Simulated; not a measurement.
# H_O in MgO (Fm-3m), charge +2, part 2 of 2

How does the lattice of MgO (Fm-3m) respond to H_O at charge +2, and which states lie at the filling edge? The model is a cell of 54 host atoms with 1 O taken out and 1 H put in.

Plane-wave PAW DFT, r2SCAN; relaxation and single points of a defect supercell at fixed charge in a uniform background.

So far: Starting point; Relaxation, r2SCAN.

### 2. Relaxation, r2SCAN (continued)

Level of this step: plane-wave PAW DFT, r2SCAN; relaxation of all atoms of a defect supercell at fixed charge in a uniform background.

The steps of the relaxation:

```csv
step,energy less that of the first step (eV),largest force component (eV/Å)
1,0.0000,2.1099
2,-1.0964,0.7316
3,-1.3930,0.1166
4,-1.3990,0.0308
5,-1.3993,0.0272
6,-1.3997,0.0055
```

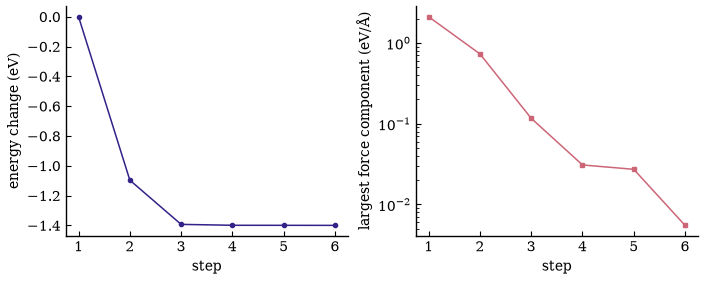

Energy and largest force along the relaxation.

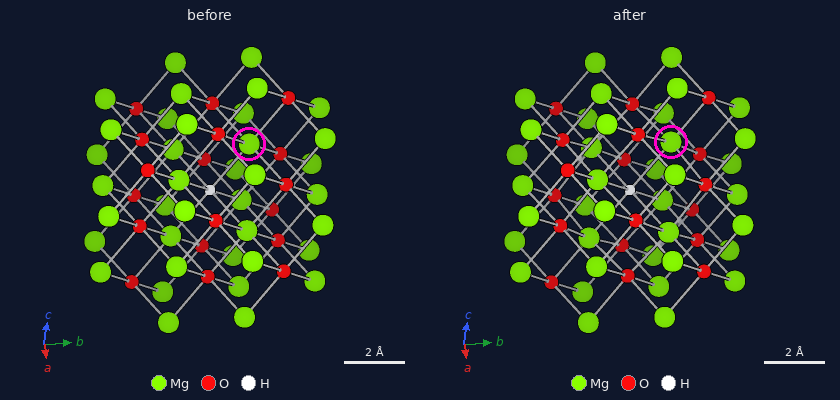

Before and after: the atoms that start within 5 Å of the centre. Mg35, which moves most, is ringed if it is among them.

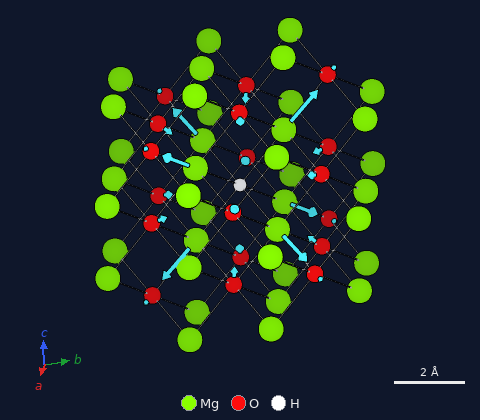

Displacements in the relaxation from the typed sites near the centre, exaggerated, the mean shift taken out; the longest in the cell stands for 0.09 Å.

The atoms that moved most (Å, from the sites as typed, ahead of the random displacement, the mean shift of all atoms taken out):

```csv
atom,dx,dy,dz,length
Mg35,0.092,-0.004,0.001,0.092
Mg45,-0.091,0.004,-0.001,0.092
Mg29,-0.002,0.005,-0.090,0.090
Mg51,0.002,-0.005,0.090,0.090
Mg47,-0.002,0.086,-0.004,0.086
Mg33,0.002,-0.085,0.004,0.086
O46,0.001,-0.020,-0.018,0.027
O10,-0.001,0.020,0.018,0.027
```

The largest force component ends at 0.0055 eV/Å, within the tolerance of 0.02 eV/Å. The energy fell by 1.40 eV, counted from the randomly displaced start.

Neighbours of H28 at the end:

```csv
atom,distance (Å)
Mg47,2.187
Mg33,2.189
Mg51,2.192
Mg29,2.192
Mg45,2.193
Mg35,2.194
O46,2.945
O30,2.946
O40,2.947
O44,2.947
O10,2.947
O24,2.947
O12,2.947
O26,2.948
O22,2.948
O34,2.949
```

### 3. Single point on the relaxed structure

Defect states can disperse in a cell of this size, so the energy is taken again at a 2×2×2 shifted mesh, on the relaxed structure. This run also reports how far each state near the gap is spread, and the spin density at the nuclei.

The sampling is now a 2×2×2 shifted mesh.

File qp2_M1.point/input.yaml:

```yaml
crystal:
  checkpoint: "../qp2_M1.relax.run"
  host: checkpoint
total_charge: 2
basis:
  ecutwfc: 500
  xc_grid: 2
hamiltonian:
  xc: r2scan
kpoints:
  mp_grid: { grid: [2, 2, 2], shift: [0.5, 0.5, 0.5] }
magnetization:
  spin_polarized: true
  initial_magnetization: 1
  spin_locking: { lock_magnetization: hard }
scf:
  occupations: { method: fermi_dirac, width: 0.01 }
  max_iter: 60
output:
  forces: true
  eigenvalues: true
  charged_corrections:
    epsilon: 3.23
    static_epsilon: 10.09
    defect_position: [0.5, 0.5, 0.5]
  eigenstates: { localisation: true }
  populations: true
  efg: {}
checkpoint:
  read: "../qp2_M1.relax.run"
  write: "../qp2_M1.point.run"
  compress: false
  write_wavefunctions: false
  write_every: 100000
```

On the command line:

```bash
$ dft run input.yaml --threads 4 --pin off --max-ram 7536MiB --backend cpu --events-out ev --progress --plain --runs-dir out
```

Numbers of over 12 decimals in the logs are rounded to 6 here.

Output:

```text
[...]
crystal.checkpoint: the structure is that of <dir>, a `relax` run, at its step 6: its result, under r2scan at a charge of 2 e; 54 atoms read, 0 with a starting moment; crystal.structure_sha256 for this input is
[...]
Crystal: 54 atoms, lattice volume = 501.666 Å³
Basis set: ecut = 500 eV, 12675 PW (Γ), exchange–correlation on 144×144×144 points (8 copies of the dense FFT grid, shifted against one another)
Bands: 267, of which v1, the nominal top of the filled ones, is band 213 counted from 1 (212 counted from 0)
Symmetry: 1 space group operations
[...]
k-points: 4 of 8 (time reversal used)
[...]
Stability of the state it starts from, as read at its close in the collinear treatment: not read, because the mixer in use, unlike msr1, does not test its closes by its own steps (another_mixer); its run was given moments
Starting moments: Σ|m| = 1 μB on 54 of 54 sites; this step starts from the density that it was given
[...]
SCF iter  13: F=-66917.791486 eV  HF=-66917.791486 eV  |F-HF|=1.73e-9  |Δ(HF+E_count)|=   1.02e-8  Δρ=8.78e-7 (↑7.34e-7 ↓8.78e-7)  dr2=7.18e-9  dr2_τ=1.34e-10  dr2_m=2.05e-10  M=1.000 μB ∫|m|=1.148 μB  ethr=6.12e-12  ⟨swp⟩=2.0  Hψ=3870  notcnv=0
SCF 1 converged in 13 iterations: F = -66917.791486 eV  dr2 = 7.18e-9
[...]
this state was not tested for a lower state beside it, because the mixer in use, unlike msr1, does not test its closes by its own steps (another_mixer; see scf.mixing.algorithm and scf.lower_state_search)
SCF converged after 13 iterations
Magnetization: 1.0000 μB (213.0000 up, 212.0000 down)
Absolute magnetization: 1.1479 μB (∫|ρ↑−ρ↓|, with the PAW one-centre terms)
[...]
Per-site moments (μB) at R_I (Å): [(-0.000664899, 0.861804), (0.041622, 0.863968), (-0.000450901, 0.866093), [... 51 left out ...]
Free energy (F): -66917.791486 eV
[...]
Internal energy: -66917.786437 eV  (E = F + TS)
E sigma→0 (E₀):  -66917.788962 eV
Entropy (-TS):   -0.005050 eV (-0.094 meV/atom)
Fermi energy:    7.450661 (↑ 10.682889, ↓ 7.437203) eV
[...]
--- Forces (eV/Å), atoms counted from 1 ---
  atom   1  Mg     0.00043058    -0.00043372    -0.00084554
  atom   2  O     -0.02451584     0.02170043    -0.01275728
  [... 7 atoms left out ...]
  atom  10  O      0.02138432     0.00967047     0.02258287
  [... 1 atom left out ...]
  atom  12  O     -0.00456684     0.00515344     0.00152005
  [... 3 atoms left out ...]
  atom  16  O     -0.00850256    -0.00492267     0.01314657
  [... 11 atoms left out ...]
  atom  28  H      0.00156307    -0.00617027     0.00092873
  atom  29  Mg     0.00369468    -0.05990153     0.01864478
  [... 3 atoms left out ...]
  atom  33  Mg    -0.03227157     0.00050820    -0.05311580
  [... 1 atom left out ...]
  atom  35  Mg    -0.02211996     0.04368893    -0.00366149
  [... 9 atoms left out ...]
  atom  45  Mg     0.02125108    -0.04299523    -0.00014605
  [... 1 atom left out ...]
  atom  47  Mg     0.03222198    -0.00822422     0.05085946
  [... 3 atoms left out ...]
  atom  51  Mg    -0.00534678     0.05867196    -0.01577165
  [... 3 atoms left out ...]
  max |Σ_I F_I| component: 3.14e-2 eV/Å
--- PAW observables at the nuclei: V_zz in 10²¹ V/m², potentials from the cell's mean, atoms counted from 1 ---
  [... 18 lines on atoms farther from the defect left out ...]
  atom  10  O  V_zz =    -0.854741   η = 0.0175   by run symmetry: allowed
            electrostatic potential = -624.051802 V   contact ρ = 2149.920121 e/Å³   contact ρ_s (e/Å³): all electrons +0.023461, valence +0.082938
  [... 2 lines on atoms farther from the defect left out ...]
  atom  12  O  V_zz =    -0.912694   η = 0.4132   by run symmetry: allowed
[...]
atom  16  O  V_zz =    -0.849066   η = 0.5863   by run symmetry: allowed
[...]
atom  28  H  V_zz =    +0.006675   η = 0.3024   by run symmetry: allowed
[...]
atom  29  Mg V_zz =    +1.235398   η = 0.0177   by run symmetry: allowed
[...]
atom  33  Mg V_zz =    +1.239343   η = 0.0077   by run symmetry: allowed
[...]
atom  35  Mg V_zz =    +1.234809   η = 0.0120   by run symmetry: allowed
[...]
atom  45  Mg V_zz =    +1.235976   η = 0.0089   by run symmetry: allowed
[...]
atom  47  Mg V_zz =    +1.231367   η = 0.0095   by run symmetry: allowed
[...]
atom  51  Mg V_zz =    +1.235374   η = 0.0192   by run symmetry: allowed
[...]
--- Charged-cell corrections in eV (Makov–Payne, q = +2.000 e, ε = 3.230 of the electrons, 10.090 with the ions) ---
[...]
E_corr1          = +3.241013  (monopole, q²α_M/2εL)
  F Makov-Payne    = n/a  (the rows are of the electrons' constant alone; dft place-levels tells what screens the charge)
[...]
--- Band table (eV; the first three rows and the last of 8) ---
[...]
[... further k-points left out ...]
--- Löwdin populations: 54 sites ---
  site symbol       q [e]    m [muB]
     0     Mg      8.4254    -0.0023
     1      O      7.3842     0.0457
  [... 7 atoms left out ...]
     9      O      7.3876     0.0350
  [... 1 atom left out ...]
    11      O      7.3892     0.0329
  [... 3 atoms left out ...]
    15      O      7.3919     0.0288
  [... 11 atoms left out ...]
    27      H      1.6719    -0.0004
    28     Mg      8.4412    -0.0015
  [... 3 atoms left out ...]
    32     Mg      8.4415    -0.0015
  [... 1 atom left out ...]
    34     Mg      8.4411    -0.0015
  [... 9 atoms left out ...]
    44     Mg      8.4411    -0.0015
  [... 1 atom left out ...]
    46     Mg      8.4414    -0.0015
  [... 3 atoms left out ...]
    50     Mg      8.4412    -0.0015
  [... 3 atoms left out ...]
  spilling = 0.008416 (of n_electrons = 425.000000)
```

The job ended after 3 min (4 threads of Arm Neoverse V1, shared host; peak memory 3.9 GiB; 11 min of CPU time).

Under r2SCAN at a 2×2×2 shifted mesh the largest force component on this structure is 0.06 eV/Å.

From eigenstates.tsv, first k-point; energies on the run's zero. The participation number counts the atoms that a state is spread over, of 54; bands count from 0.

```csv
spin,band,energy (eV),occupation,participation,largest share on,share
down,205,7.120,1.00,27.0,O24,0.05
down,206,7.132,1.00,23.0,O20,0.08
down,207,7.135,1.00,22.4,O8,0.09
down,208,7.242,1.00,31.0,O8,0.04
down,209,7.291,1.00,27.2,O2,0.05
down,210,7.297,1.00,27.1,O12,0.05
down,211,7.573,0.00,26.9,O36,0.05
down,212,7.581,0.00,26.7,O8,0.06
down,213,13.917,0.00,51.2,H28,0.05
down,214,14.960,0.00,16.3,H28,0.20
down,215,15.092,0.00,9.3,H28,0.27
up,207,7.033,1.00,24.4,O20,0.07
up,208,7.187,1.00,26.6,O12,0.06
up,209,7.191,1.00,26.8,O2,0.06
up,210,7.208,1.00,31.0,O48,0.04
up,211,7.461,1.00,27.1,O8,0.05
up,212,7.464,1.00,27.3,O20,0.05
up,213,13.896,0.00,51.3,H28,0.04
up,214,14.947,0.00,16.3,H28,0.20
up,215,15.078,0.00,9.4,H28,0.27
up,216,15.094,0.00,9.4,H28,0.27
up,217,16.117,0.00,48.7,H28,0.06
```

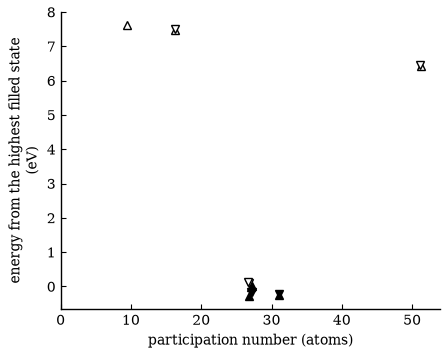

States next to the filling edge at the first k-point: energy against spread. Filled marks are occupied, open marks empty; triangles up and down are the spins.

Löwdin populations of the atoms near the centre, and their excess over far atoms of the same element, which can also hold differences between inequivalent host sites (the log counts sites from 0):

```csv
atom,distance from the centre (Å),electrons,excess
H28,0.01,1.672,-
Mg33,2.18,8.442,0.010
Mg29,2.19,8.441,0.010
Mg47,2.19,8.441,0.010
Mg35,2.19,8.441,0.010
Mg45,2.20,8.441,0.010
Mg51,2.20,8.441,0.010
O10,2.94,7.388,0.005
```

The largest moments in the atoms' spheres: O8 0.05, O48 0.05, O4 0.05, O18 0.05, O52 0.05, O38 0.05 μB.

Isotropic hyperfine couplings from the contact spin densities (Fermi contact term with core polarisation, no dipolar part), the largest:

```csv
atom,isotope,distance from the centre (Å),contact spin density (e/Å³),A (MHz)
O8,17O,5.15,0.0449,-4.0
O48,17O,5.14,0.0446,-4.0
O18,17O,4.22,0.0401,-3.6
O38,17O,4.22,0.0398,-3.6
O50,17O,4.22,0.0397,-3.6
O4,17O,5.14,0.0396,-3.6
O6,17O,4.21,0.0396,-3.6
O52,17O,5.14,0.0396,-3.6
O14,17O,4.21,0.0390,-3.5
O42,17O,4.22,0.0386,-3.5
```

From the caveats of place-levels on the r2SCAN run of this state at a 2×2×2 shifted mesh, each cut to its opening words:

- charge +2 (1 μB): it parts from the run at its places by a charge that spreads by about 2.6 Å along one vector (1.3 Å or more is wide), by its potential at epsilon 3.23, taken [...]
- charge +2 (1 μB): a band-filling correction moves a carrier to the host's band edge, which changes its energy by -0.690 eV
- charge +2 (1 μB): its alignment with the host at atomic sites is doubtful: the cell is too small to show whether the defect's potential has decayed: take a larger one
- charge +2 (1 μB): its moments are held at its close (magnetization.spin_locking), by a field of 0.013 eV a Bohr magneton, and its energy and levels are of the state that this [...]
- charge +2 (1 μB): flagged: stability check not made

### 4. Results

```
charge                                                                 : +2
total moment                                                           : 1.00 μB, locked in the input
energy gained in the first finished relaxation of this state as set up : 1.40 eV, from the randomly displaced start
largest displacement from the ideal sites                              : 0.09 Å
neighbours of H28                                                      : Mg 2.19, Mg 2.19, Mg 2.19, Mg 2.19, Mg 2.19, Mg 2.19 Å
move of H28 off its site                                               : 0.00 Å
states at the filling edge                                             : filled in part
largest moment in an atom's sphere                                     : 0.05 μB on O8; 1 other comes within a tenth of that
```

At charge +2 the cell relaxes by 1.40 eV from its start (a figure that depends in part on that start) in its first finished relaxation; after the last one (r2SCAN) atoms stand up to 0.09 Å from the ideal sites. place-levels (r2SCAN) holds charge +2 at 1 μB, and puts (+2/+1) at 0.00 eV (with band filling) above the valence top, with a gap of 5.68 eV. The energy fell by 1.400 eV from the randomly displaced start; against the sites as typed, Mg35 ends farthest off, by 0.09 Å, once the mean shift is taken out. Against a neutral run at the same places, place-levels reads the difference in charge as wide (2.60 Å where it is widest against the cell, wide from 1.26 Å); the carrier so read can be that of either run. Under r2SCAN at a 2×2×2 shifted mesh, some levels at the filling edge are filled in part, under a smearing of 0.01 eV. Under r2SCAN at a 2×2×2 shifted mesh, the place-levels run that reads this state adds a band-filling term of -0.69 eV, which it does where it finds carriers beyond a band edge of the host. Under r2SCAN the spin or a carrier reads as spread out; as far as it is, those hyperfine couplings shrink as the cell grows and aren't those of a centre alone. Limits: the images are only 8.9 Å apart; r2SCAN makes the gap too small and tends to spread out bound carriers.

[Logs are printed without paths, hosts, clocks, repeated set-up lines and the standing remarks that a program may print on its own settings, such as how far it seeks lower states.]

[Hosts, paths, dates, database ids (printed as entryN), source tags and the programs' standing remarks are cut or masked in the printed files.]

[A defect's name tells the site on which it was built; relaxed atoms can leave that site.]

[For some hosts the program warned that the k-mesh of the response run may be too coarse for force constants and the static dielectric constant; such warnings are not shown here.]
